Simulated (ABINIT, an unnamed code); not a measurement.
# A GW chain in ABINIT: H (Cmce), part 2 of 3

Wanted: ground state, empty states, screening and self-energy for H (Cmce).

ABINIT 10.8.3.22 (patched build); PBEsol and many-body steps on it, plane waves. Known limits of the many-body steps: not at the basis limit; coarse k mesh.

So far. Step 2 (Ground state): The gap is indirect, with the least direct gap 0.62 eV higher.

### 3. Bands along the symmetry lines

Level of this step: DFT, PBEsol, plane waves, norm-conserving pseudopotentials (ABINIT).

The cheap functional maps the bands first; the places of the edges decide which points the dearer methods must see.

Input file run.abi:

```
acell 3*1.0 Angstrom
rprim 
  2.623481379900 -2.566904816800 0.000000000000
  2.623481379900 2.566904816800 0.000000000000
  0.000000000000 0.000000000000 4.141818000000
ntypat 1
znucl 1
natom 4
typat 1 1 1 1
xred 
  0.953295630000 0.046704370000 0.068508890000
  0.453295630000 0.546704370000 0.431491110000
  0.546704370000 0.453295630000 0.568508890000
  0.046704370000 0.953295630000 0.931491110000
pp_dirpath "pseudos"
pseudos "H.upf"
ecut 32
iscf -2
irdden 1
kptopt 0
nkpt 92
kpt 
  0.00000000 0.00000000 0.00000000
  0.06250000 0.06250000 0.00000000
  0.12500000 0.12500000 0.00000000
  0.18750000 0.18750000 0.00000000
  0.25000000 0.25000000 0.00000000
  0.31250000 0.31250000 0.00000000
  0.37500000 0.37500000 0.00000000
  0.43750000 0.43750000 0.00000000
  0.50000000 0.50000000 0.00000000
  0.49866669 0.50133331 0.00000000
  0.49733339 0.50266661 0.00000000
  0.49600008 0.50399992 0.00000000
  0.49466677 0.50533323 0.00000000
  0.49333346 0.50666654 0.00000000
  0.49200015 0.50799985 0.00000000
  0.49066685 0.50933315 0.00000000
  0.48933354 0.51066646 0.00000000
  -0.48933354 0.48933354 0.00000000
  -0.42816685 0.42816685 0.00000000
  -0.36700015 0.36700015 0.00000000
  -0.30583346 0.30583346 0.00000000
  -0.24466677 0.24466677 0.00000000
  -0.18350008 0.18350008 0.00000000
  -0.12233339 0.12233339 0.00000000
  -0.06116669 0.06116669 0.00000000
  0.00000000 0.00000000 0.00000000
  0.00000000 0.00000000 0.06250000
  0.00000000 0.00000000 0.12500000
  0.00000000 0.00000000 0.18750000
  0.00000000 0.00000000 0.25000000
  0.00000000 0.00000000 0.31250000
  0.00000000 0.00000000 0.37500000
  0.00000000 0.00000000 0.43750000
  0.00000000 0.00000000 0.50000000
  -0.06116669 0.06116669 0.50000000
  -0.12233339 0.12233339 0.50000000
  -0.18350008 0.18350008 0.50000000
  -0.24466677 0.24466677 0.50000000
  -0.30583346 0.30583346 0.50000000
  -0.36700015 0.36700015 0.50000000
  -0.42816685 0.42816685 0.50000000
  -0.48933354 0.48933354 0.50000000
  0.48933354 0.51066646 0.50000000
  0.49066685 0.50933315 0.50000000
  0.49200015 0.50799985 0.50000000
  0.49333346 0.50666654 0.50000000
  0.49466677 0.50533323 0.50000000
  0.49600008 0.50399992 0.50000000
  0.49733339 0.50266661 0.50000000
  0.49866669 0.50133331 0.50000000
  0.50000000 0.50000000 0.50000000
  0.50000000 0.50000000 0.43750000
  0.50000000 0.50000000 0.37500000
  0.50000000 0.50000000 0.31250000
  0.50000000 0.50000000 0.25000000
  0.50000000 0.50000000 0.18750000
  0.50000000 0.50000000 0.12500000
  0.50000000 0.50000000 0.06250000
  0.50000000 0.50000000 0.00000000
  0.00000000 0.00000000 0.00000000
  0.00000000 0.06250000 0.00000000
  0.00000000 0.12500000 0.00000000
  0.00000000 0.18750000 0.00000000
  0.00000000 0.25000000 0.00000000
  0.00000000 0.31250000 0.00000000
  0.00000000 0.37500000 0.00000000
  0.00000000 0.43750000 0.00000000
  0.00000000 0.50000000 0.00000000
  0.00000000 0.50000000 0.06250000
  0.00000000 0.50000000 0.12500000
  0.00000000 0.50000000 0.18750000
  0.00000000 0.50000000 0.25000000
  0.00000000 0.50000000 0.31250000
  0.00000000 0.50000000 0.37500000
  0.00000000 0.50000000 0.43750000
  0.00000000 0.50000000 0.50000000
  0.00000000 0.43750000 0.50000000
  0.00000000 0.37500000 0.50000000
  0.00000000 0.31250000 0.50000000
  0.00000000 0.25000000 0.50000000
  0.00000000 0.18750000 0.50000000
  0.00000000 0.12500000 0.50000000
  0.00000000 0.06250000 0.50000000
  0.00000000 0.00000000 0.50000000
  0.06250000 0.06250000 0.50000000
  0.12500000 0.12500000 0.50000000
  0.18750000 0.18750000 0.50000000
  0.25000000 0.25000000 0.50000000
  0.31250000 0.31250000 0.50000000
  0.37500000 0.37500000 0.50000000
  0.43750000 0.43750000 0.50000000
  0.50000000 0.50000000 0.50000000
istwfk *1
nband 9
nbdbuf 2
tolwfr 1e-08
nstep 40
prtwf 0
prtvol 0
indata_prefix "in"
outdata_prefix "out"
tmpdata_prefix "tmp"
```

The run is started by

```console
> abinit run.abi > log
```

Numbers of over 12 decimals in the logs are rounded to 6 here.

Output:

```text
.Version 10.8.3.22 of ABINIT. v10.8.2 released Aug 2026.

 Symmetries : space group Cm c a (# 64); Bravais oC (1-face-center ortho.)
[... echo of the input left out ...]
== DATASET  1 ==================================================================
-   mpi_nproc: 1, omp_nthreads: -1 (-1 if OMP is not activated)

--- !DatasetInfo
iteration_state: {dtset: 1, }
dimensions: {natom: 4, nkpt: 92, mband: 9, nsppol: 1, nspinor: 1, nspden: 1, mpw: 3304, }
cutoff_energies: {ecut:  32.0, pawecutdg:  -1.0, }
electrons: {nelect:   4.00000000E+00, charge:   0.00000000E+00, occopt:   1.00000000E+00, tsmear:   1.00000000E-02, }

 Real(R)+Recip(G) space primitive vectors, cartesian coordinates (Bohr,Bohr^-1):
 R(1)=  4.9576613 -4.8507471  0.0000000  G(1)=  0.1008540 -0.1030769  0.0000000
 R(2)=  4.9576613  4.8507471  0.0000000  G(2)=  0.1008540  0.1030769  0.0000000
 R(3)=  0.0000000  0.0000000  7.8269017  G(3)=  0.0000000  0.0000000  0.1277645
 Unit cell volume ucvol=  3.7644832E+02 bohr^3
 Angles (23,13,12)=  9.00000000E+01  9.00000000E+01  8.87509716E+01 degrees

 getcut: wavevector=  0.0000  0.0000  0.0000  ngfft=  36  36  40
         ecut(hartree)=     32.000   => boxcut(ratio)=   2.00692

--- Pseudopotential description ------------------------------------------------
- H Generated using ONCVPSP code by D. R. Hamann
-  1.00000   1.00000  180301                  znucl, zion, pspdat
12 -116133 1 -1 1180                          pspcod,pspxc,lmax,lloc,mmax
     nproj     2     1
  pspatm : epsatm=    0.35585368
         --- l  ekb(1:nproj) -->
             0   -1.674911   -0.523609
             1   -0.494138
 pspatm: atomic psp has been read  and splines computed

--------------------------------------------------------------------------------

================================================================================
 prteigrs : about to open file out_EIG
 Non-SCF case, kpt    1 (  0.00000  0.00000  0.00000), residuals and eigenvalues=
  9.50E-09  2.22E-09  1.65E-09  8.87E-09  2.98E-09  3.28E-09  3.64E-09  2.86E-09
  1.72E-05
 -3.7352E-01 -3.0669E-01  1.0854E-01  1.5654E-01  1.7345E-01  2.5001E-01
  2.6008E-01  3.1380E-01  3.8995E-01
 Non-SCF case, kpt    2 (  0.06250  0.06250  0.00000), residuals and eigenvalues=
  3.17E-09  2.11E-09  3.01E-09  6.22E-09  2.34E-09  3.07E-09  5.92E-09  3.78E-09
  3.41E-06
 -3.7206E-01 -3.0727E-01  1.1116E-01  1.5279E-01  1.6182E-01  2.2849E-01
  2.9054E-01  3.2629E-01  3.8776E-01
 Non-SCF case, kpt    3 (  0.12500  0.12500  0.00000), residuals and eigenvalues=
  2.75E-09  1.74E-09  4.58E-10  8.04E-10  2.38E-09  5.74E-09  8.62E-09  5.78E-09
  3.19E-05
 -3.6782E-01 -3.0893E-01  1.1895E-01  1.3695E-01  1.4255E-01  2.1173E-01
[...]
Non-SCF case, kpt   91 (  0.43750  0.43750  0.50000), residuals and eigenvalues=
[...]
-3.2228E-01 -3.2228E-01  8.8120E-02  8.8120E-02  1.4135E-01  1.4135E-01
[...]
Non-SCF case, kpt   92 (  0.50000  0.50000  0.50000), residuals and eigenvalues=
[...]
-3.2162E-01 -3.2162E-01  9.4509E-02  9.4509E-02  1.5145E-01  1.5145E-01
[...]
--- !ResultsGS
iteration_state: {dtset: 1, }
comment   : Summary of ground state results
lattice_vectors:
- [  4.9576613,  -4.8507471,   0.0000000, ]
- [  4.9576613,   4.8507471,   0.0000000, ]
- [  0.0000000,   0.0000000,   7.8269017, ]
lattice_lengths: [   6.93600,    6.93600,    7.82690, ]
lattice_angles: [ 90.000,  90.000,  88.751, ] # degrees, (23, 13, 12)
lattice_volume:   3.7644832E+02
convergence: {deltae:  0.000E+00, res2:  0.000E+00, residm:  9.987E-09, diffor:  0.000E+00, }
etotal    :  -2.29519204E+00
entropy   :   0.00000000E+00
fermie    :  -3.06689192E-01
cartesian_stress_tensor: null
pressure_GPa: null
xred      :
- [  9.5330E-01,   4.6704E-02,   6.8509E-02,  H]
- [  4.5330E-01,   5.4670E-01,   4.3149E-01,  H]
- [  5.4670E-01,   4.5330E-01,   5.6851E-01,  H]
- [  4.6704E-02,   9.5330E-01,   9.3149E-01,  H]
cartesian_forces: null
force_length_stats: {min: null, max: null, mean: null, }

 Integrated electronic density in atomic spheres:
 ------------------------------------------------
 Atom  Sphere_radius  Integrated_density
[...]
================================================================================

 ----iterations are completed or convergence reached----

 Mean square residual over all n,k,spin=   33.452E-10; max=  99.872E-10
 reduced coordinates (array xred) for    4 atoms
[...]
0.546704370000      0.453295630000      0.568508890000
       0.046704370000      0.953295630000      0.931491110000

 cartesian coordinates (angstrom) at end:
    1      2.623481    -2.327133     0.283751
    2      2.623481     0.239771     1.787158
    3      2.623481    -0.239771     2.354660
    4      2.623481     2.327133     3.858067
 length scales=  1.889726125908  1.889726125908  1.889726125908 bohr
              =  1.000000000000  1.000000000000  1.000000000000 angstroms
 prteigrs : about to open file out_EIG
 Eigenvalues (hartree) for nkpt=  92  k points:
 kpt#   1, nband=  9, wtk=  1.00000, kpt=  0.0000  0.0000  0.0000 (reduced coord)
[...]
kpt#   2, nband=  9, wtk=  1.00000, kpt=  0.0625  0.0625  0.0000 (reduced coord)
[...]
kpt#   3, nband=  9, wtk=  1.00000, kpt=  0.1250  0.1250  0.0000 (reduced coord)
[...]
kpt#  91, nband=  9, wtk=  1.00000, kpt=  0.4375  0.4375  0.5000 (reduced coord)
  -0.32228   -0.32228    0.08812    0.08812    0.14135    0.14135    0.18516    0.18516
   0.54036
 kpt#  92, nband=  9, wtk=  1.00000, kpt=  0.5000  0.5000  0.5000 (reduced coord)
  -0.32162   -0.32162    0.09451    0.09451    0.15145    0.15145    0.15764    0.15764
   0.55289

== END DATASET(S) ==============================================================
================================================================================

 -outvars: echo values of variables after computation  --------
            nband           9
             nkpt          92
          spgroup          64
 [... the other variables as echoed above ...]

 Calculation completed.
```

This step gave:

```
gap                        : 9.148 eV
k of the valence top       : 0, 0, 0
k of the conduction bottom : 0, 0.5, 0.5
least direct gap           : 9.771 eV
```

The gap is 9.148 eV, as in the run before at this level.

Electronic bands along the path, in eV, zero at the top of the highest filled band; v1 is the highest filled band, c1 the lowest empty one:

```tsv
point	v2	v1	c1	c2	c3	c4
Γ	-1.82	0.00	11.30	12.61	13.07	15.15
Y	-0.59	-0.42	9.48	10.30	14.10	15.38
F0	-0.59	-0.42	9.48	10.31	14.09	15.38
jump to Δ0	-0.59	-0.42	9.48	10.31	14.09	15.38
Γ	-1.82	0.00	11.30	12.61	13.07	15.15
Z	-0.91	-0.91	10.42	10.42	15.55	15.55
B0	-0.41	-0.41	10.90	10.90	12.47	12.47
jump to G0	-0.41	-0.41	10.90	10.90	12.47	12.47
T	-0.41	-0.41	10.92	10.92	12.47	12.47
Y	-0.59	-0.42	9.48	10.30	14.10	15.38
jump to Γ	-1.82	0.00	11.30	12.61	13.07	15.15
S	-0.76	-0.76	10.73	10.73	13.82	13.82
R	-0.62	-0.62	9.15	9.15	15.85	15.85
Z	-0.91	-0.91	10.42	10.42	15.55	15.55
T	-0.41	-0.41	10.92	10.92	12.47	12.47
```

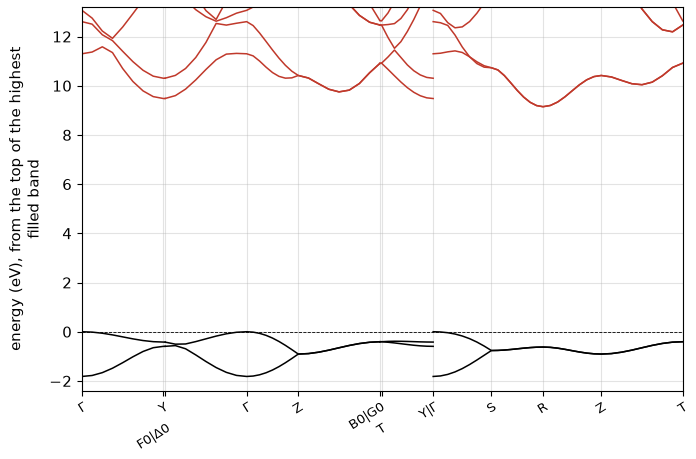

Electronic bands along the path; lines of filled and empty bands in two colours.

### 4. Empty states on the mesh, 4×4×2 mesh, 100 bands

The sums over transitions need many empty states on a uniform mesh; this step solves for them.

Input file run.abi:

```
acell 3*1.0 Angstrom
rprim 
  2.623481379900 -2.566904816800 0.000000000000
  2.623481379900 2.566904816800 0.000000000000
  0.000000000000 0.000000000000 4.141818000000
ntypat 1
znucl 1
natom 4
typat 1 1 1 1
xred 
  0.953295630000 0.046704370000 0.068508890000
  0.453295630000 0.546704370000 0.431491110000
  0.546704370000 0.453295630000 0.568508890000
  0.046704370000 0.953295630000 0.931491110000
pp_dirpath "pseudos"
pseudos "H.upf"
ecut 32
ngkpt 4 4 2
nshiftk 1
shiftk 0 0 0
kptopt 1
chksymbreak 0
iscf -2
irdden 1
istwfk *1
nband 100
nbdbuf 8
tolwfr 1e-09
nstep 60
prtvol 0
indata_prefix "in"
outdata_prefix "out"
tmpdata_prefix "tmp"
```

The run is started by

```console
> abinit run.abi > log
```

Output:

```text
.Version 10.8.3.22 of ABINIT. v10.8.2 released Aug 2026.

 Symmetries : space group Cm c a (# 64); Bravais oC (1-face-center ortho.)
[... echo of the input left out ...]
== DATASET  1 ==================================================================
-   mpi_nproc: 1, omp_nthreads: -1 (-1 if OMP is not activated)

--- !DatasetInfo
iteration_state: {dtset: 1, }
dimensions: {natom: 4, nkpt: 14, mband: 100, nsppol: 1, nspinor: 1, nspden: 1, mpw: 3296, }
cutoff_energies: {ecut:  32.0, pawecutdg:  -1.0, }
electrons: {nelect:   4.00000000E+00, charge:   0.00000000E+00, occopt:   1.00000000E+00, tsmear:   1.00000000E-02, }

 Real(R)+Recip(G) space primitive vectors, cartesian coordinates (Bohr,Bohr^-1):
 R(1)=  4.9576613 -4.8507471  0.0000000  G(1)=  0.1008540 -0.1030769  0.0000000
 R(2)=  4.9576613  4.8507471  0.0000000  G(2)=  0.1008540  0.1030769  0.0000000
 R(3)=  0.0000000  0.0000000  7.8269017  G(3)=  0.0000000  0.0000000  0.1277645
 Unit cell volume ucvol=  3.7644832E+02 bohr^3
 Angles (23,13,12)=  9.00000000E+01  9.00000000E+01  8.87509716E+01 degrees

 getcut: wavevector=  0.0000  0.0000  0.0000  ngfft=  36  36  40
         ecut(hartree)=     32.000   => boxcut(ratio)=   2.00692

--- Pseudopotential description ------------------------------------------------
- H Generated using ONCVPSP code by D. R. Hamann
-  1.00000   1.00000  180301                  znucl, zion, pspdat
12 -116133 1 -1 1180                          pspcod,pspxc,lmax,lloc,mmax
     nproj     2     1
  pspatm : epsatm=    0.35585368
         --- l  ekb(1:nproj) -->
             0   -1.674911   -0.523609
             1   -0.494138
 pspatm: atomic psp has been read  and splines computed

--------------------------------------------------------------------------------

================================================================================
 prteigrs : about to open file out_EIG
 Non-SCF case, kpt    1 (  0.00000  0.00000  0.00000), residuals and eigenvalues=
  1.54E-11  2.80E-11  1.06E-11  1.24E-11  1.47E-11  9.39E-10  9.10E-10  2.98E-10
  1.30E-11  2.09E-11  7.76E-12  9.83E-10  5.57E-10  8.37E-12  6.00E-12  8.38E-12
  9.00E-10  9.70E-10  8.14E-10  8.19E-12  1.16E-11  9.49E-10  8.18E-10  7.80E-12
[...]
2.37E-06  2.94E-05  3.53E-05  3.84E-04
 -3.7352E-01 -3.0669E-01  1.0854E-01  1.5654E-01  1.7345E-01  2.5001E-01
  2.6008E-01  3.1380E-01  3.8994E-01  4.1895E-01  4.9576E-01  5.7412E-01
  5.9870E-01  6.2612E-01  6.4556E-01  6.6672E-01  6.9137E-01  6.9700E-01
[...]
2.7277E+00  2.7314E+00  2.7528E+00  2.7598E+00  2.7644E+00  2.7648E+00
  2.7650E+00  2.9318E+00  2.9430E+00  2.9715E+00  2.9741E+00  3.0165E+00
  3.0327E+00  3.0357E+00  3.0415E+00  3.0827E+00
 prteigrs : prtvol=0 or 1, do not print more k-points.

--- !ResultsGS
iteration_state: {dtset: 1, }
comment   : Summary of ground state results
lattice_vectors:
- [  4.9576613,  -4.8507471,   0.0000000, ]
- [  4.9576613,   4.8507471,   0.0000000, ]
- [  0.0000000,   0.0000000,   7.8269017, ]
lattice_lengths: [   6.93600,    6.93600,    7.82690, ]
lattice_angles: [ 90.000,  90.000,  88.751, ] # degrees, (23, 13, 12)
lattice_volume:   3.7644832E+02
convergence: {deltae:  0.000E+00, res2:  0.000E+00, residm:  9.994E-10, diffor:  0.000E+00, }
etotal    :  -2.29519204E+00
entropy   :   0.00000000E+00
fermie    :  -3.06689192E-01
cartesian_stress_tensor: null
pressure_GPa: null
xred      :
- [  9.5330E-01,   4.6704E-02,   6.8509E-02,  H]
- [  4.5330E-01,   5.4670E-01,   4.3149E-01,  H]
- [  5.4670E-01,   4.5330E-01,   5.6851E-01,  H]
- [  4.6704E-02,   9.5330E-01,   9.3149E-01,  H]
cartesian_forces: null
force_length_stats: {min: null, max: null, mean: null, }

 Integrated electronic density in atomic spheres:
 ------------------------------------------------
 Atom  Sphere_radius  Integrated_density
    1        2.00000          1.49183543
    2        2.00000          1.49183543
[...]
================================================================================

 ----iterations are completed or convergence reached----

 Mean square residual over all n,k,spin=   26.716E-11; max=  99.941E-11
 reduced coordinates (array xred) for    4 atoms
[...]
0.546704370000      0.453295630000      0.568508890000
       0.046704370000      0.953295630000      0.931491110000

 cartesian coordinates (angstrom) at end:
    1      2.623481    -2.327133     0.283751
    2      2.623481     0.239771     1.787158
    3      2.623481    -0.239771     2.354660
    4      2.623481     2.327133     3.858067
 length scales=  1.889726125908  1.889726125908  1.889726125908 bohr
              =  1.000000000000  1.000000000000  1.000000000000 angstroms
 prteigrs : about to open file out_EIG
 Eigenvalues (hartree) for nkpt=  14  k points:
 kpt#   1, nband=100, wtk=  0.03125, kpt=  0.0000  0.0000  0.0000 (reduced coord)
[...]
2.30167    2.64961    2.67612    2.69557    2.72770    2.73142    2.75282    2.75976
   2.76439    2.76479    2.76503    2.93181    2.94303    2.97151    2.97408    3.01650
   3.03267    3.03570    3.04147    3.08274
 prteigrs : prtvol=0 or 1, do not print more k-points.

== END DATASET(S) ==============================================================
================================================================================

 -outvars: echo values of variables after computation  --------
            nband         100
             nkpt          14
          spgroup          64
 [... the other variables as echoed above ...]

 Calculation completed.
```

Numbers from this step:

| Quantity | Value |
| --- | --- |
| gap | 9.148 eV |
| k of the valence top | 0, 0, 0 |
| k of the conduction bottom | 0.5, 0, 0.5 |
| least direct gap | 9.771 eV |
| k points computed | 14 |
| lowest point of the top converged band, above the valence top | 80.5990 eV |

On this mesh the gap is 9.148 eV.

(Part 2 of 3 ends here.)

[Paths, hosts, dates, memory and timing lines, banners, echoed tables and standing remarks are left out of the program output.]

[Logs are printed without paths, hosts, clocks, repeated set-up lines and the standing remarks that a program may print on its own settings, such as how far it seeks lower states.]

[Runs of the session that timed out or met a known fault of the program may be left out.]

[Hosts, paths, dates, database ids (printed as entryN), source tags and the programs' standing remarks are cut or masked in the printed files.]

[G0W0 gaps are taken among the corrected bands and points alone; a level outside them can change the order at an edge.]

[Where the unnamed code stands beside ABINIT at settings called matched, ABINIT's density can come from a denser mesh and the files from another edition; pairs whose starting gaps differed by over 0.03 eV were left out, so agreement reads better than it is.]
